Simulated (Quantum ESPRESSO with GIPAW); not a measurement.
# B₆P: what parts the ¹¹B shieldings of B(2) and B(1)

B₆P (space group R3̄m, No. 166). Shieldings were computed by the GIPAW method with PBEsol in Quantum ESPRESSO, after the atoms had been relaxed in the given cell. The method adds up four parts: the currents of the core electrons, of the valence electrons as smooth waves, and two corrections for what these waves miss close to the nucleus, one diamagnetic and one paramagnetic.

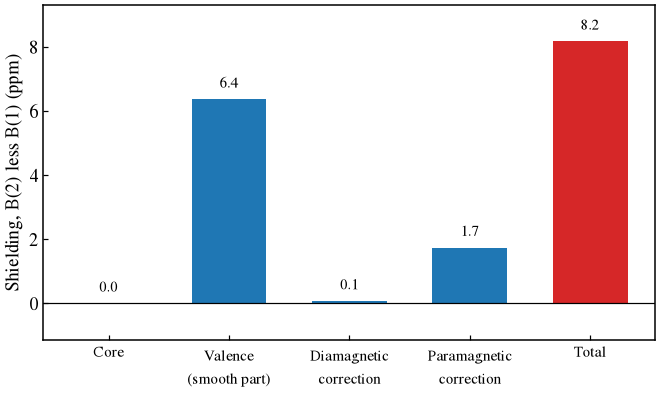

| site | neighbours | core | valence | diamagnetic corr. | paramagnetic corr. | shielding (ppm) |
| --- | --- | --- | --- | --- | --- | --- |
| B(1) | six B at 1.74 to 1.87 Å | 164.8 | −45.9 | 3.2 | −40.4 | 81.7 |
| B(2) | one P and five B at 1.74 to 1.91 Å | 164.8 | −39.5 | 3.3 | −38.6 | 89.9 |

B(2) is shielded by 8.2 ppm more than B(1). Most of this, 6.4 ppm, comes from the smooth valence part. The core, though it shields strongly, is taken from the free atom and drops out of the difference.

Measured cost of this study's runs, whether or not they are used above (PBEsol, B6P, 14 atoms, k-mesh 6×6×6, cutoff 55 Ry), all on 4 MPI ranks of Arm Neoverse V1, shared host:

| program | run | wall time |
| --- | --- | --- |
| Quantum ESPRESSO's pw.x | SCF | 43 s |
| Quantum ESPRESSO's gipaw.x | NMR shieldings | 9.3 min |

Each time is that of one step. Some steps read the files of earlier runs, which need not all be listed here.

[This study's Quantum ESPRESSO runs used a patched development version (8.0dev).]
